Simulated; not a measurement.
# C6H4: reading failed and doubtful runs

Aim: try 3 inputs for C6H4 as typed, read how each ends, and find what has to change.

Computed with an electronic-structure code, Gaussian basis. Level: the settings change from run to run.

### Step 1. The relaxed structure

The structure was relaxed beforehand with PBE0-D4 in a triple-zeta def2 set.

SMILES `C#C/C=C\C#C`, 10 atoms, charge 0, spin multiplicity 1.

Atoms are counted from 1 here; the program's logs count them from 0.

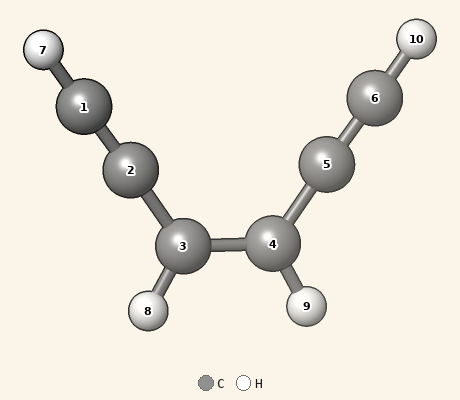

The geometry (carbon grey, hydrogen white); atoms are numbered from 1 in the order of the file.

Coordinates:

```xyz
10
charge 0, multiplicity 1
C     2.0256   -1.3204   -0.2660
C     0.8965   -1.1696    0.1221
C    -0.4259   -1.0282    0.5911
C    -1.1789    0.0754    0.4386
C    -0.7562    1.2529   -0.2121
C    -0.4244    2.2710   -0.7614
H     3.0240   -1.4420   -0.6140
H    -0.8536   -1.8799    1.1108
H    -2.1874    0.0744    0.8403
H    -0.1197    3.1662   -1.2495
```

### Step 2. Attempt 1

in.yaml reads:

```yaml
crystal:
  periodic: [true, true, true]
  atoms:
    - {symbol: C, position_ang: [2.032606, -1.354941, -0.257358]}
    - {symbol: C, position_ang: [0.943777, -1.135430, 0.131477]}
    - {symbol: C, position_ang: [-0.449055, -1.001303, 0.569626]}
    - {symbol: C, position_ang: [-1.194820, 0.006769, 0.442078]}
    - {symbol: C, position_ang: [-0.797088, 1.286626, -0.224941]}
    - {symbol: C, position_ang: [-0.398600, 2.296921, -0.719747]}
    - {symbol: H, position_ang: [3.052987, -1.452619, -0.629268]}
    - {symbol: H, position_ang: [-0.857412, -1.829540, 1.125001]}
    - {symbol: H, position_ang: [-2.167870, 0.095007, 0.801615]}
    - {symbol: H, position_ang: [-0.099174, 3.159264, -1.266020]}
basis:
  gaussian: {orbitals: def2-TZVPD}
total_charge: 1
magnetization: {spin_polarized: true, initial_magnetization: 1}
hamiltonian: {xc: {name: PBE}}
output: {forces: true}
```

Started as:

```sh
dft run in.yaml --threads 4 --pin off --events-out ev --progress --plain --max-ram 10444MiB
```

Output:

```text
Error: YAML parse error: error: line 2 column 3: crystal: missing field `lattice` (a structure is typed as `lattice` and `atoms`, a molecule's as `atoms` in Å alone, or read from a run's directory, `checkpoint`)
 --> <input>:2:3
  |
1 | crystal:
2 |   periodic: [true, true, true]
  |   ^ crystal: missing field `lattice` (a structure is typed as `lattice` and `atoms`, a molecule's as `atoms` in Å alone, or read from a run's directory, `checkpoint`)
3 |   atoms:
4 |     - {symbol: C, position_ang: [2.032606, -1.354941, -0.257358]}
  |
```

It took 0.05 s on 4 threads of AMD EPYC 9R45, shared host.

Diagnosis: Refused before any calculation. The molecule is marked periodic without a cell. It also asks for charge 1 and multiplicity 2, another species or state than the molecule above. Its coordinates are also moved off the relaxed structure. To mend it, set periodic to false, or give a lattice, and set charge and spin to those of the species named.

### Step 3. Attempt 2

in.yaml reads:

```yaml
crystal:
  periodic: [false, false, false]
  atoms:
    - {symbol: C, position_ang: [4.456364, -2.904796, -0.585152]}
    - {symbol: C, position_ang: [1.972396, -2.573022, 0.268723]}
    - {symbol: C, position_ang: [-0.936977, -2.261990, 1.300466]}
    - {symbol: C, position_ang: [-2.593654, 0.165850, 0.964920]}
    - {symbol: C, position_ang: [-1.663543, 2.756406, -0.466728]}
    - {symbol: C, position_ang: [-0.933702, 4.996208, -1.674987]}
    - {symbol: H, position_ang: [6.652708, -3.172310, -1.350730]}
    - {symbol: H, position_ang: [-1.877954, -4.135746, 2.443740]}
    - {symbol: H, position_ang: [-4.812328, 0.163681, 1.848638]}
    - {symbol: H, position_ang: [-0.263286, 6.965693, -2.748893]}
basis:
  gaussian: {orbitals: def2-SVPD}
magnetization: {spin_polarized: true, initial_magnetization: 0}
hamiltonian: {xc: {name: r2SCAN0}, dispersion: d4}
scf: {lower_state_search: light}
output: {forces: true}
```

Launched as before.

Output:

```text
Functional definition: r2SCAN0
  name "r2SCAN0"
  cite "Bursch, Neugebauer, Ehlert & Grimme, J. Chem. Phys. 156, 134105 (2022) doi:10.1063/5.0086040"
  cite "Furness, Kaplan, Ning, Perdew & Sun, J. Phys. Chem. Lett. 11, 8208 (2020) doi:10.1021/acs.jpclett.0c02405"
  cite "Furness, Kaplan, Ning, Perdew & Sun, J. Phys. Chem. Lett. 11, 9248 (2020) doi:10.1021/acs.jpclett.0c03077"
  parent r2scan
  parameter a = 0.25
  parameter k0 = 0.174
  parameter k1 = 0.065
  parameter a1 = 4.9479
  exchange = (1 - a)*r2scan_x(k0 = k0, k1 = k1, a1 = a1) + a*exact_x
  correlation = r2scan_c
1270 factors; their error is unknown
mean field evaluation 1: about -6210.6208 eV, gradient 1.6e1 eV
mean field evaluation 2: about -6177.9658 eV, gradient 6.0e1 eV
mean field evaluation 4: about -6210.9924 eV, gradient 2.0e1 eV
mean field evaluation 8: about -6213.6804 eV, gradient 1.1e1 eV
mean field evaluation 16: about -6221.1157 eV, gradient 6.2e0 eV
mean field evaluation 32: about -6226.0741 eV, gradient 5.8e-3 eV
mean field evaluation 64: about -6205.7587 eV, gradient 2.9e1 eV
mean field evaluation 96: about -6225.8332 eV, gradient 1.3e-1 eV
mean field evaluation 128: about -6225.1836 eV, gradient 2.3e0 eV
mean field evaluation 160: about -6221.5376 eV, gradient 1.5e1 eV
mean field evaluation 192: about -6226.1320 eV, gradient 3.9e-2 eV
mean field evaluation 224: about -6226.1165 eV, gradient 7.1e-2 eV
mean field evaluation 256: about -6225.7011 eV, gradient 4.8e-3 eV
mean field evaluation 288: about -6225.7011 eV, gradient 1.3e-3 eV
Error: SIGTERM received: run cancelled behind 309 evaluations of the mean field
```

Wall time 91 s (4 threads of AMD EPYC 9R45, shared host).

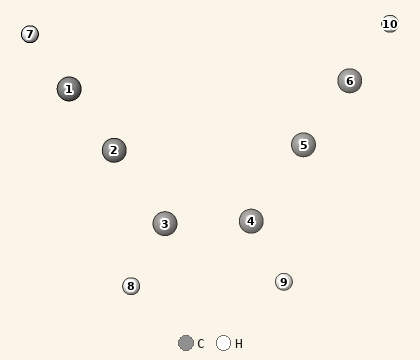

The geometry of this input.

**Diagnosis.** Time ran out. The geometry is stretched to more than twice its size. The shortest distance is 2.34 Å (C1–H7), against 1.06 Å in the relaxed molecule. Cure: use the relaxed coordinates.

### Step 4. Attempt 3

in.yaml reads:

```yaml
crystal:
  periodic: [false, false, false]
  atoms:
    - {symbol: C, position_ang: [2.025620, -1.320362, -0.265978]}
    - {symbol: C, position_ang: [0.896544, -1.169555, 0.122147]}
    - {symbol: C, position_ang: [-0.425899, -1.028177, 0.591121]}
    - {symbol: C, position_ang: [-1.178934, 0.075386, 0.438600]}
    - {symbol: C, position_ang: [-0.756156, 1.252912, -0.212149]}
    - {symbol: C, position_ang: [-0.424410, 2.271004, -0.761358]}
    - {symbol: H, position_ang: [3.023958, -1.441959, -0.613968]}
    - {symbol: H, position_ang: [-0.853616, -1.879885, 1.110791]}
    - {symbol: H, position_ang: [-2.187422, 0.074401, 0.840290]}
    - {symbol: H, position_ang: [-0.119675, 3.166224, -1.249497]}
basis:
  gaussian: {orbitals: ANO-RCC-VTZP, nuclear_model: gaussian}
hamiltonian: {xc: {name: wPBEh}}
smearing: {width: 0.1}
output: {forces: true}
```

The command is unchanged.

Output:

```text
Error: YAML parse error: error: line 17 column 1: unknown field `smearing`, expected one of crystal, accuracy, basis, kpoints, hamiltonian, magnetization, projection, total_charge, correlation, batch, efield, external_charges, scf, relax, neb, saddle, md, ramp, phonons, dielectric, real_time, elastic, magnetic_configurations, gw, evaluate, workflow, output, checkpoint, execution
  --> <input>:17:1
   |
15 |   gaussian: {orbitals: ANO-RCC-VTZP, nuclear_model: gaussian}
16 | hamiltonian: {xc: {name: wPBEh}}
17 | smearing: {width: 0.1}
   | ^ unknown field `smearing`, expected one of crystal, accuracy, basis, kpoints, hamiltonian, magnetization, projection, total_charge, correlation, batch, efield, external_charges, scf, relax, neb, saddle, md, ramp, phonons, dielectric, real_time, elastic, magnetic_configurations, gw, evaluate, workflow, output, checkpoint, execution
18 | output: {forces: true}
   |
```

Run time: 0.05 s. Hardware: 4 threads of AMD EPYC 9R45, shared host.

What is wrong: The program refused the input. The input holds a key that doesn't belong there. Cure: remove the key, or spell it as the input reference has it.

### Step 5. How the tries ended

| attempt | level | ended | cause | time |
| --- | --- | --- | --- | --- |
| 1 | PBE/def2-TZVPD | refused | the molecule is marked periodic without a cell | 0.05 s |
| 2 | r2SCAN0/def2-SVPD | timeout | the geometry is stretched to more than twice its size | 91 s |
| 3 | wPBEh/ANO-RCC-VTZP | refused | the input holds a key that doesn't belong there | 0.05 s |

**Reading.** 2 refused, 1 timeout. A refusal costs next to no computing time.
